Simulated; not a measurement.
**Si: a frozen normal mode**

Aim: for Si, freeze in mode 10 at growing amplitude.

Computed with an electronic-structure code (DFT LDA, scalar-relativistic, plane waves, PAW, unless a step's input says otherwise).

1 further run of the same task is left out (set aside as unsound or not needed). Runs told in other sessions of the task aren't counted.

### Step 1. The starting structure

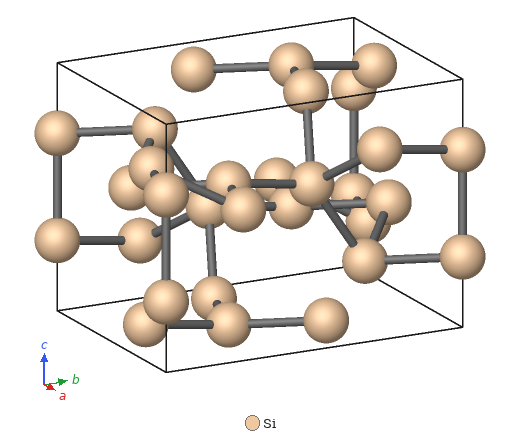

Start, viewed slightly off an axis; silicon light orange. The cell drawn here is the conventional one.

As a file:

```
Si
1.0
     4.65942    2.69012    1.85895
    -4.65942    2.69012    1.85895
     0.00000   -5.38024    1.85895
Si
8
Direct
  0.02304 0.72141 0.52544
  0.97696 0.27859 0.47456
  0.71556 0.71556 0.71556
  0.27859 0.47456 0.97696
  0.47456 0.97696 0.27859
  0.72141 0.52544 0.02304
  0.28444 0.28444 0.28444
  0.52544 0.02304 0.72141
```

It goes back to an entry of the Materials Project, which need not be the stable form.

This cell was relaxed beforehand with the same method: volume 17.48 Å³/atom, gap on the mesh none (metal).

### Step 2. The reference cell

Reference values: F = -4868.2322 eV; pressure -0.01 GPa; largest force 0.004 eV/Å; gap on the mesh none (metal). It was computed beforehand with the settings of the runs below.

### Step 3. Next: a frozen normal mode

Mode 10 of the phonon run on this cell, counted from the lowest, is frozen in: each atom moves by x times its row below, so x is the largest displacement.

```
atom      ux      uy      uz
 Si1  -0.682   0.313  -0.333
 Si2  -0.682   0.313  -0.333
 Si3   0.000   0.000   1.000
 Si4   0.612   0.434  -0.333
 Si5   0.070  -0.747  -0.333
 Si6   0.612   0.434  -0.333
 Si7   0.000   0.000   1.000
 Si8   0.070  -0.747  -0.333
```

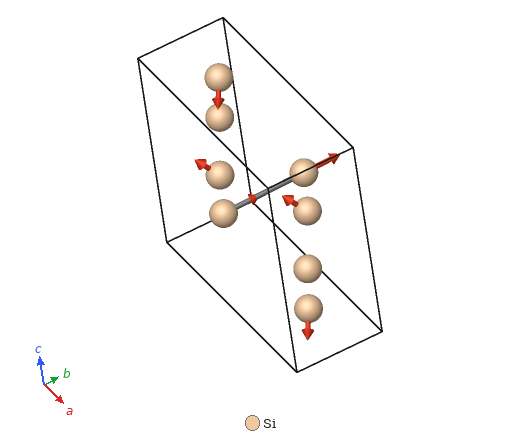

The mode's pattern as arrows, enlarged. Each atom of the cell is drawn once.

### Step 4. At x = -0.120 Å

Contents of input.yaml:

```yaml
crystal:
  lattice:
    - [4.6594203132, 2.6901175721, 1.8589531703]
    - [-4.6594203132, 2.6901175721, 1.8589531703]
    - [0.0, -5.3802351441, 1.8589531703]
  atoms:
    - { symbol: Si, position: [0.0366668839, 0.7174762132, 0.5372676806] }
    - { symbol: Si, position: [0.9905792455, 0.2746527978, 0.4863921524] }
    - { symbol: Si, position: [0.6940461735, 0.6940461735, 0.6940461735] }
    - { symbol: Si, position: [0.2746527978, 0.4863921524, 0.9905792455] }
    - { symbol: Si, position: [0.4863921524, 0.9905792455, 0.2746527978] }
    - { symbol: Si, position: [0.7174762132, 0.5372676806, 0.0366668839] }
    - { symbol: Si, position: [0.2629188533, 0.2629188533, 0.2629188533] }
    - { symbol: Si, position: [0.5372676806, 0.0366668839, 0.7174762132] }
basis:
  ecutwfc: 420
kpoints:
  mp_grid: { grid: [12, 12, 12] }
hamiltonian:
  xc: lda
scf:
  occupations: { method: gaussian, width: 0.15 }
output:
  forces: true
  stress: true
  eigenvalues: true
```

Started as:

```console
$ dft run input.yaml --threads 2 --pin off --max-ram 5120MiB --backend cpu --events-out ev --progress --plain --runs-dir out
```

The program printed, shortened:

```text
Warning: RAYON_NUM_THREADS=2 ignored (pool sized by the plan → 2); use --threads N
[...]
Pseudopotentials: kind: paw
Pseudopotential: Si, paw, valence charge 4, recommended cutoff 420 eV (normal), Si.paw
Functional definition: SPW92
[...]
Crystal: 8 atoms, lattice volume = 139.805 Å³
Basis set: ecut = 420 eV, 2737 PW (Γ)
Bands: 24, of which v1, the nominal top of the filled ones, is band 16 counted from 1 (15 counted from 0)
Symmetry: 3 space group operations
Space group: R3 (ITA 146), of the structure as read, at distance tolerance 5.2e-5 Å
k-points: 294 of 1728 (time reversal used)
[...]
SCF iter   1: F=—  HF=-4868.090531 eV  |F-HF|=—  |Δ(HF+E_count)|=         —  Δρ=4.21e-3  dr2=2.27e-2  ethr=1.77e-3  ⟨swp⟩=6.9  Hψ=40631  notcnv=0
[...]
SCF iter   6: F=-4868.084084 eV  HF=-4868.084084 eV  |F-HF|=4.36e-9  |Δ(HF+E_count)|=   2.50e-8  Δρ=1.55e-6  dr2=7.63e-9  ethr=3.13e-10  ⟨swp⟩=9.2  Hψ=34050  notcnv=0
[...]
SCF converged after 6 iterations
Free energy (F): -4868.084084 eV
[...]
E sigma→0 (E₀):  -4868.081076 eV
Entropy (-TS):   -0.006016 eV (-0.752 meV/atom)
Fermi energy:    7.841805 eV
[...]
--- Forces (eV/Å), atoms counted from 1 ---
  atom   1  Si    -0.32618536     0.14343622    -0.14540246
  atom   2  Si    -0.22435489     0.11156108    -0.12390271
  atom   3  Si    -0.00000000     0.00000000     0.49143504
  atom   4  Si     0.20879217     0.13851649    -0.12390271
  atom   5  Si     0.01556272    -0.25007757    -0.12390271
  atom   6  Si     0.28731209     0.21076669    -0.14540246
  atom   7  Si    -0.00000000     0.00000000     0.31647482
  atom   8  Si     0.03887326    -0.35420292    -0.14540246
[...]
--- Stress (GPa, compression-positive) ---
       -0.240852       0.000000       0.000000
       -0.000000      -0.240852      -0.000000
        0.000000      -0.000000      -0.304153
  P = ⅓ Tr σ = -0.2620 GPa (-2.620 kbar)
--- Band table (eV; the first three rows and the last of 294) ---
  k-point 0: bands = ["-5.1553", "-0.5307", "-0.1256", "-0.1256", "0.0541", "1.2312", "1.2312", "1.3934", "2.7336", "2.7336", "3.2468", "3.6204", "3.6204", "6.4783", "6.4783", "7.0205", "9.5116", "9.7119", "9.7119", "11.9531", "11.9531", "12.4239", "12.7822", "12.7822"]
[...]
```

Run time: 26 s. Hardware: 2 threads of Oxide Virtual Turin-like (Zen 5), shared host; peak memory 1 GiB.

### Step 5. Point x = 0.090 Å

Contents of input.yaml:

```yaml
crystal:
  lattice:
    - [4.6594203132, 2.6901175721, 1.8589531703]
    - [-4.6594203132, 2.6901175721, 1.8589531703]
    - [0.0, -5.3802351441, 1.8589531703]
  atoms:
    - { symbol: Si, position: [0.0128265207, 0.7243633286, 0.5165653267] }
    - { symbol: Si, position: [0.9667388823, 0.2815399132, 0.4656897985] }
    - { symbol: Si, position: [0.7317017751, 0.7317017751, 0.7317017751] }
    - { symbol: Si, position: [0.2815399132, 0.4656897985, 0.9667388823] }
    - { symbol: Si, position: [0.4656897985, 0.9667388823, 0.2815399132] }
    - { symbol: Si, position: [0.7243633286, 0.5165653267, 0.0128265207] }
    - { symbol: Si, position: [0.3005744549, 0.3005744549, 0.3005744549] }
    - { symbol: Si, position: [0.5165653267, 0.0128265207, 0.7243633286] }
basis:
  ecutwfc: 420
kpoints:
  mp_grid: { grid: [12, 12, 12] }
hamiltonian:
  xc: lda
scf:
  occupations: { method: gaussian, width: 0.15 }
output:
  forces: true
  stress: true
  eigenvalues: true
```

Started as:

```console
$ dft run input.yaml --threads 2 --pin off --max-ram 5120MiB --backend cpu --events-out ev --progress --plain --runs-dir out
```

The program printed, shortened:

```text
[...]
SCF converged after 6 iterations
Free energy (F): -4868.148502 eV
[...]
E sigma→0 (E₀):  -4868.145584 eV
Entropy (-TS):   -0.005836 eV (-0.730 meV/atom)
Fermi energy:    7.843326 eV
[...]
--- Forces (eV/Å), atoms counted from 1 ---
  atom   1  Si     0.17880700    -0.08576804     0.09655972
  atom   2  Si     0.23798838    -0.10664586     0.10732113
  atom   3  Si     0.00000000    -0.00000000    -0.25527339
  atom   4  Si    -0.21135221    -0.15278105     0.10732113
  atom   5  Si    -0.02663616     0.25942691     0.10732113
  atom   6  Si    -0.16368080    -0.11196738     0.09655972
  atom   7  Si     0.00000000    -0.00000000    -0.35636555
  atom   8  Si    -0.01512620     0.19773542     0.09655972
[...]
--- Stress (GPa, compression-positive) ---
       -0.145595       0.000000       0.000000
       -0.000000      -0.145595      -0.000000
        0.000000      -0.000000      -0.170705
  P = ⅓ Tr σ = -0.1540 GPa (-1.540 kbar)
--- Band table (eV; the first three rows and the last of 294) ---
  k-point 0: bands = ["-5.1533", "-0.5454", "-0.1255", "-0.1255", "0.0692", "1.2262", "1.2262", "1.3667", "2.7484", "2.7484", "3.2539", "3.6086", "3.6086", "6.4576", "6.4576", "7.0164", "9.5345", "9.7307", "9.7307", "11.9378", "11.9378", "12.4477", "12.7818", "12.7818"]
[...]
```

It took 24 s on 2 threads of Oxide Virtual Turin-like (Zen 5), shared host; peak memory 1 GiB.

### Step 6. Point x = -0.060 Å

Contents of input.yaml:

```yaml
crystal:
  lattice:
    - [4.6594203132, 2.6901175721, 1.8589531703]
    - [-4.6594203132, 2.6901175721, 1.8589531703]
    - [0.0, -5.3802351441, 1.8589531703]
  atoms:
    - { symbol: Si, position: [0.0298553515, 0.7194439604, 0.5313527223] }
    - { symbol: Si, position: [0.9837677131, 0.276620545, 0.4804771941] }
    - { symbol: Si, position: [0.7048049168, 0.7048049168, 0.7048049168] }
    - { symbol: Si, position: [0.276620545, 0.4804771941, 0.9837677131] }
    - { symbol: Si, position: [0.4804771941, 0.9837677131, 0.276620545] }
    - { symbol: Si, position: [0.7194439604, 0.5313527223, 0.0298553515] }
    - { symbol: Si, position: [0.2736775966, 0.2736775966, 0.2736775966] }
    - { symbol: Si, position: [0.5313527223, 0.0298553515, 0.7194439604] }
basis:
  ecutwfc: 420
kpoints:
  mp_grid: { grid: [12, 12, 12] }
hamiltonian:
  xc: lda
scf:
  occupations: { method: gaussian, width: 0.15 }
output:
  forces: true
  stress: true
  eigenvalues: true
```

Started as:

```console
$ dft run input.yaml --threads 2 --pin off --max-ram 5120MiB --backend cpu --events-out ev --progress --plain --runs-dir out
```

The program printed, shortened:

```text
Warning: RAYON_NUM_THREADS=2 ignored (pool sized by the plan → 2); use --threads N
[...]
[... 3 set-up lines as earlier in the session ...]
[...]
Crystal: 8 atoms, lattice volume = 139.805 Å³
Basis set: ecut = 420 eV, 2737 PW (Γ)
Bands: 24, of which v1, the nominal top of the filled ones, is band 16 counted from 1 (15 counted from 0)
[... 2 set-up lines as earlier in the session ...]
k-points: 294 of 1728 (time reversal used)
[...]
SCF iter   1: F=—  HF=-4868.200927 eV  |F-HF|=—  |Δ(HF+E_count)|=         —  Δρ=4.19e-3  dr2=2.16e-2  ethr=1.77e-3  ⟨swp⟩=6.9  Hψ=40780  notcnv=0
[...]
SCF iter   6: F=-4868.194870 eV  HF=-4868.194870 eV  |F-HF|=3.58e-9  |Δ(HF+E_count)|=   3.00e-8  Δρ=1.40e-6  dr2=6.20e-9  ethr=3.13e-10  ⟨swp⟩=9.2  Hψ=33933  notcnv=0
[...]
SCF converged after 6 iterations
Free energy (F): -4868.194870 eV
[...]
E sigma→0 (E₀):  -4868.192007 eV
Entropy (-TS):   -0.005725 eV (-0.716 meV/atom)
Fermi energy:    7.844074 eV
[...]
--- Forces (eV/Å), atoms counted from 1 ---
  atom   1  Si    -0.15402280     0.07089880    -0.06974786
  atom   2  Si    -0.12568184     0.05791004    -0.06706986
  atom   3  Si     0.00000000     0.00000000     0.22886850
  atom   4  Si     0.11299249     0.07988864    -0.06706986
  atom   5  Si     0.01268935    -0.13779868    -0.06706986
  atom   6  Si     0.13841157     0.09793826    -0.06974786
  atom   7  Si    -0.00000000     0.00000000     0.18158389
  atom   8  Si     0.01561124    -0.16883706    -0.06974786
[...]
--- Stress (GPa, compression-positive) ---
       -0.076541       0.000000       0.000000
       -0.000000      -0.076541       0.000000
        0.000000       0.000000      -0.074469
  P = ⅓ Tr σ = -0.0759 GPa (-0.759 kbar)
--- Band table (eV; the first three rows and the last of 294) ---
[... band rows left out ...]
[...]
```

Run time: 23 s. Hardware: 2 threads of Oxide Virtual Turin-like (Zen 5), shared host; peak memory 1 GiB.

### Step 7. x = 0.030 Å

Contents of input.yaml:

```yaml
crystal:
  lattice:
    - [4.6594203132, 2.6901175721, 1.8589531703]
    - [-4.6594203132, 2.6901175721, 1.8589531703]
    - [0.0, -5.3802351441, 1.8589531703]
  atoms:
    - { symbol: Si, position: [0.019638053, 0.7223955813, 0.522480285] }
    - { symbol: Si, position: [0.9735504146, 0.2795721659, 0.4716047568] }
    - { symbol: Si, position: [0.7209430318, 0.7209430318, 0.7209430318] }
    - { symbol: Si, position: [0.2795721659, 0.4716047568, 0.9735504146] }
    - { symbol: Si, position: [0.4716047568, 0.9735504146, 0.2795721659] }
    - { symbol: Si, position: [0.7223955813, 0.522480285, 0.019638053] }
    - { symbol: Si, position: [0.2898157116, 0.2898157116, 0.2898157116] }
    - { symbol: Si, position: [0.522480285, 0.019638053, 0.7223955813] }
basis:
  ecutwfc: 420
kpoints:
  mp_grid: { grid: [12, 12, 12] }
hamiltonian:
  xc: lda
scf:
  occupations: { method: gaussian, width: 0.15 }
output:
  forces: true
  stress: true
  eigenvalues: true
  write_density: true
  write_potential: true
  elf: true
  volumetric_format: npy
```

Started as:

```console
$ dft run input.yaml --threads 2 --pin off --max-ram 5120MiB --backend cpu --events-out ev --progress --plain --runs-dir out
```

The program printed, shortened:

```text
[...]
SCF converged after 6 iterations
Free energy (F): -4868.222832 eV
[...]
E sigma→0 (E₀):  -4868.220000 eV
Entropy (-TS):   -0.005663 eV (-0.708 meV/atom)
Fermi energy:    7.844397 eV
[...]
--- Forces (eV/Å), atoms counted from 1 ---
  atom   1  Si     0.06535879    -0.02816040     0.03550694
  atom   2  Si     0.07504361    -0.03640002     0.03316931
  atom   3  Si    -0.00000000    -0.00000000    -0.09572804
  atom   4  Si    -0.06904515    -0.04678966     0.03316931
  atom   5  Si    -0.00599846     0.08318968     0.03316931
  atom   6  Si    -0.05706702    -0.04252217     0.03550694
  atom   7  Si     0.00000000    -0.00000000    -0.11030129
  atom   8  Si    -0.00829177     0.07068257     0.03550694
[...]
--- Stress (GPa, compression-positive) ---
       -0.034715       0.000000       0.000000
       -0.000000      -0.034715       0.000000
        0.000000       0.000000      -0.016328
  P = ⅓ Tr σ = -0.0286 GPa (-0.286 kbar)
--- Band table (eV; the first three rows and the last of 294) ---
  k-point 0: bands = ["-5.1511", "-0.5623", "-0.1253", "-0.1253", "0.0875", "1.2202", "1.2202", "1.3348", "2.7663", "2.7663", "3.2623", "3.5944", "3.5944", "6.4337", "6.4337", "7.0117", "9.5612", "9.7528", "9.7528", "11.9194", "11.9194", "12.4795", "12.7815", "12.7815"]
[...]
```

It took 29 s on 2 threads of Oxide Virtual Turin-like (Zen 5), shared host; peak memory 1 GiB.

The maps below are laid out on this run's own conventional cell (a, b, c = 9.319, 9.319, 5.577 Å).

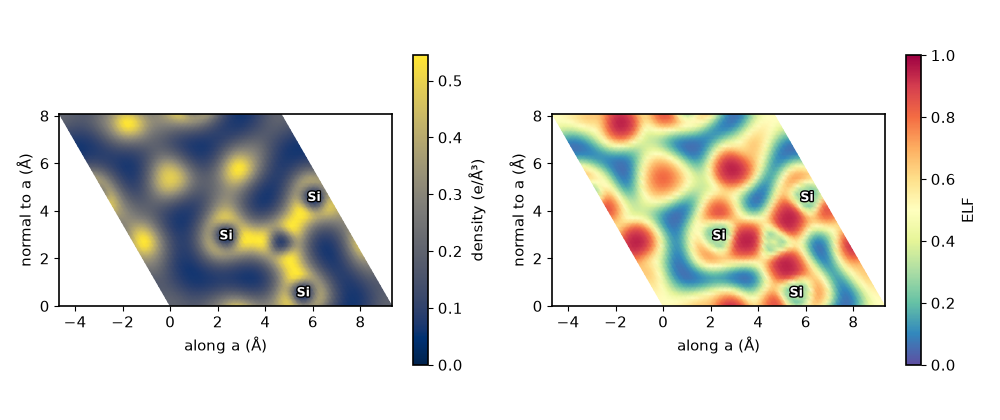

Density (left) and ELF (right) in a lattice plane of the grid's cell (edges 9.32 and 9.32 Å, at 0.088 of the third edge), which holds Si. Only atoms in the plane are labelled. Both are smooth fields of the valence electrons: close to the nuclei they are not physical.

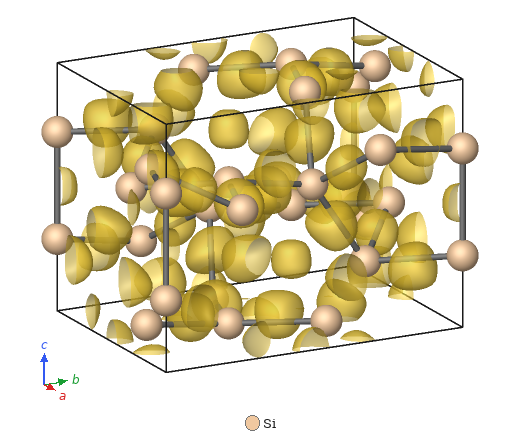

Surface of ELF = 0.85, drawn in one cell.

The highest ELF values outside the cores: 0.95 on the Si–Si line, 1.1 Å from Si.

### Step 8. At x = 0.105 Å

Contents of input.yaml:

```yaml
crystal:
  lattice:
    - [4.6594203132, 2.6901175721, 1.8589531703]
    - [-4.6594203132, 2.6901175721, 1.8589531703]
    - [0.0, -5.3802351441, 1.8589531703]
  atoms:
    - { symbol: Si, position: [0.0111236376, 0.7248552654, 0.5150865872] }
    - { symbol: Si, position: [0.9650359992, 0.28203185, 0.464211059] }
    - { symbol: Si, position: [0.7343914609, 0.7343914609, 0.7343914609] }
    - { symbol: Si, position: [0.28203185, 0.464211059, 0.9650359992] }
    - { symbol: Si, position: [0.464211059, 0.9650359992, 0.28203185] }
    - { symbol: Si, position: [0.7248552654, 0.5150865872, 0.0111236376] }
    - { symbol: Si, position: [0.3032641407, 0.3032641407, 0.3032641407] }
    - { symbol: Si, position: [0.5150865872, 0.0111236376, 0.7248552654] }
basis:
  ecutwfc: 420
kpoints:
  mp_grid: { grid: [12, 12, 12] }
hamiltonian:
  xc: lda
scf:
  occupations: { method: gaussian, width: 0.15 }
output:
  forces: true
  stress: true
  eigenvalues: true
```

Started as:

```console
$ dft run input.yaml --threads 2 --pin off --max-ram 5120MiB --backend cpu --events-out ev --progress --plain --runs-dir out
```

The program printed, shortened:

```text
Warning: RAYON_NUM_THREADS=2 ignored (pool sized by the plan → 2); use --threads N
[...]
[... 3 set-up lines as earlier in the session ...]
[...]
Crystal: 8 atoms, lattice volume = 139.805 Å³
Basis set: ecut = 420 eV, 2737 PW (Γ)
Bands: 24, of which v1, the nominal top of the filled ones, is band 16 counted from 1 (15 counted from 0)
[... 2 set-up lines as earlier in the session ...]
k-points: 294 of 1728 (time reversal used)
[...]
SCF iter   1: F=—  HF=-4868.124846 eV  |F-HF|=—  |Δ(HF+E_count)|=         —  Δρ=4.21e-3  dr2=2.24e-2  ethr=1.77e-3  ⟨swp⟩=6.9  Hψ=40621  notcnv=0
[...]
SCF iter   6: F=-4868.118521 eV  HF=-4868.118521 eV  |F-HF|=4.14e-9  |Δ(HF+E_count)|=   2.66e-8  Δρ=1.50e-6  dr2=7.19e-9  ethr=3.13e-10  ⟨swp⟩=9.2  Hψ=33963  notcnv=0
[...]
SCF converged after 6 iterations
Free energy (F): -4868.118521 eV
[...]
E sigma→0 (E₀):  -4868.115563 eV
Entropy (-TS):   -0.005916 eV (-0.739 meV/atom)
Fermi energy:    7.842692 eV
[...]
--- Forces (eV/Å), atoms counted from 1 ---
  atom   1  Si     0.20254969    -0.09893467     0.11050141
  atom   2  Si     0.28160858    -0.12492478     0.12633234
  atom   3  Si     0.00000000    -0.00000000    -0.28744900
  atom   4  Si    -0.24899232    -0.18141780     0.12633234
  atom   5  Si    -0.03261626     0.30634258     0.12633234
  atom   6  Si    -0.18695478    -0.12594585     0.11050141
  atom   7  Si     0.00000000    -0.00000000    -0.42304742
  atom   8  Si    -0.01559491     0.22488051     0.11050141
[...]
--- Stress (GPa, compression-positive) ---
       -0.190031       0.000000       0.000000
       -0.000000      -0.190031      -0.000000
        0.000000      -0.000000      -0.232839
  P = ⅓ Tr σ = -0.2043 GPa (-2.043 kbar)
--- Band table (eV; the first three rows and the last of 294) ---
[... band rows left out ...]
[...]
```

Wall time 26 s (2 threads of Oxide Virtual Turin-like (Zen 5), shared host); peak memory 1 GiB.

### Step 9. Point x = 0.075 Å

Contents of input.yaml:

```yaml
crystal:
  lattice:
    - [4.6594203132, 2.6901175721, 1.8589531703]
    - [-4.6594203132, 2.6901175721, 1.8589531703]
    - [0.0, -5.3802351441, 1.8589531703]
  atoms:
    - { symbol: Si, position: [0.0145294038, 0.7238713918, 0.5180440663] }
    - { symbol: Si, position: [0.9684417654, 0.2810479764, 0.4671685381] }
    - { symbol: Si, position: [0.7290120892, 0.7290120892, 0.7290120892] }
    - { symbol: Si, position: [0.2810479764, 0.4671685381, 0.9684417654] }
    - { symbol: Si, position: [0.4671685381, 0.9684417654, 0.2810479764] }
    - { symbol: Si, position: [0.7238713918, 0.5180440663, 0.0145294038] }
    - { symbol: Si, position: [0.297884769, 0.297884769, 0.297884769] }
    - { symbol: Si, position: [0.5180440663, 0.0145294038, 0.7238713918] }
basis:
  ecutwfc: 420
kpoints:
  mp_grid: { grid: [12, 12, 12] }
hamiltonian:
  xc: lda
scf:
  occupations: { method: gaussian, width: 0.15 }
output:
  forces: true
  stress: true
  eigenvalues: true
```

Started as:

```console
$ dft run input.yaml --threads 2 --pin off --max-ram 5120MiB --backend cpu --events-out ev --progress --plain --runs-dir out
```

The program printed, shortened:

```text
Warning: RAYON_NUM_THREADS=2 ignored (pool sized by the plan → 2); use --threads N
[...]
[... 3 set-up lines as earlier in the session ...]
[...]
Crystal: 8 atoms, lattice volume = 139.805 Å³
Basis set: ecut = 420 eV, 2737 PW (Γ)
Bands: 24, of which v1, the nominal top of the filled ones, is band 16 counted from 1 (15 counted from 0)
[... 2 set-up lines as earlier in the session ...]
k-points: 294 of 1728 (time reversal used)
[...]
SCF iter   1: F=—  HF=-4868.180091 eV  |F-HF|=—  |Δ(HF+E_count)|=         —  Δρ=4.20e-3  dr2=2.18e-2  ethr=1.77e-3  ⟨swp⟩=6.9  Hψ=40678  notcnv=0
[...]
SCF iter   6: F=-4868.173968 eV  HF=-4868.173968 eV  |F-HF|=3.82e-9  |Δ(HF+E_count)|=   2.90e-8  Δρ=1.43e-6  dr2=6.58e-9  ethr=3.13e-10  ⟨swp⟩=9.2  Hψ=33981  notcnv=0
[...]
SCF converged after 6 iterations
Free energy (F): -4868.173968 eV
[...]
E sigma→0 (E₀):  -4868.171081 eV
Entropy (-TS):   -0.005773 eV (-0.722 meV/atom)
Fermi energy:    7.843771 eV
[...]
--- Forces (eV/Å), atoms counted from 1 ---
  atom   1  Si     0.15316922    -0.07208599     0.08208011
  atom   2  Si     0.19542728    -0.08862844     0.08843846
  atom   3  Si    -0.00000000    -0.00000000    -0.21997334
  atom   4  Si    -0.17446812    -0.12493076     0.08843846
  atom   5  Si    -0.02095916     0.21355921     0.08843846
  atom   6  Si    -0.13901290    -0.09660544     0.08208011
  atom   7  Si     0.00000000    -0.00000000    -0.29158018
  atom   8  Si    -0.01415632     0.16869143     0.08208011
[...]
--- Stress (GPa, compression-positive) ---
       -0.107718       0.000000       0.000000
       -0.000000      -0.107718      -0.000000
        0.000000      -0.000000      -0.117875
  P = ⅓ Tr σ = -0.1111 GPa (-1.111 kbar)
--- Band table (eV; the first three rows and the last of 294) ---
[... band rows left out ...]
[...]
```

Wall time 25 s (2 threads of Oxide Virtual Turin-like (Zen 5), shared host); peak memory 1 GiB.

(Part 1 of 2 ends here.)
